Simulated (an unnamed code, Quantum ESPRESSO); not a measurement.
System: RbCl, space group Fm-3m.

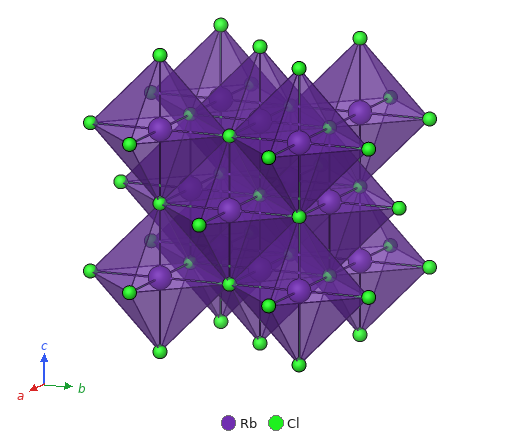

The structure (rubidium purple, chlorine green). Some periodic images of atoms are drawn too.

```cif
data_structure
_symmetry_space_group_name_H-M 'P 1'
_symmetry_Int_Tables_number 1
_cell_length_a 4.5097
_cell_length_b 4.5097
_cell_length_c 4.5097
_cell_angle_alpha 60.000
_cell_angle_beta 60.000
_cell_angle_gamma 60.000
_cell_volume 64.85
loop_
_atom_site_label
_atom_site_type_symbol
_atom_site_fract_x
_atom_site_fract_y
_atom_site_fract_z
_atom_site_occupancy
Rb1 Rb 0.00000 0.00000 0.00000 1
Cl2 Cl 0.50000 0.50000 0.50000 1
```

Level of theory: DFT LDA, scalar-relativistic, plane waves, PseudoDojo norm-conserving pseudopotentials, in Quantum ESPRESSO 8.0 development, patched. Run with cutoff 56 Ry, 6×6×6 k-mesh, fixed occupations, response threshold 1.00e-18, field response on, Raman on, q point (0, 0, 0).

The database entry behind the starting cell differs from later determinations by our own check (about 0.5 % short), so it need not match the best structure at ambient conditions.

**Question.** Give the Born charge (rows field, columns displacement), before the sum rule at this level of theory.

Neutrality makes the Born charges add up to zero. The most electronegative element, Cl, alone carries negative charge. Mean Born charge (rows field, columns displacement), before the sum rule: Rb1 1.16, Cl2 -1.16 e.

Born charge (rows field, columns displacement), before the sum rule (e), principal values of the symmetric part by kind of site:

```csv
atom,atoms with these values,low,middle,high,mean
Rb1,1,1.16,1.16,1.16,1.16
Cl2,1,-1.16,-1.16,-1.16,-1.16
```

In full for Cl2:

```
-1.16  0.00  0.00
 0.00 -1.16  0.00
 0.00  0.00 -1.16
```

Measured cost of this study's runs, whether or not they are used above (LDA, RbCl, 2 atoms, k-mesh 6×6×6, cutoff 56 Ry), all on 2 MPI ranks of Intel Xeon Platinum 8559C (Emerald Rapids), shared host:

| program | run | wall time |
| --- | --- | --- |
| Quantum ESPRESSO's pw.x | SCF | 5.3 s |
| Quantum ESPRESSO's ph.x | phonons by linear response | 3.9 min |

Each time is that of one step. Some steps read the files of earlier runs, which need not all be listed here.

[Host names and launcher messages were left out of these logs when they were recorded.]

[Logs are printed without paths, hosts, clocks, repeated set-up lines and the standing remarks that a program may print on its own settings, such as how far it seeks lower states.]

[Hosts, paths, dates, database ids (printed as entryN), source tags and the programs' standing remarks are cut or masked in the printed files.]
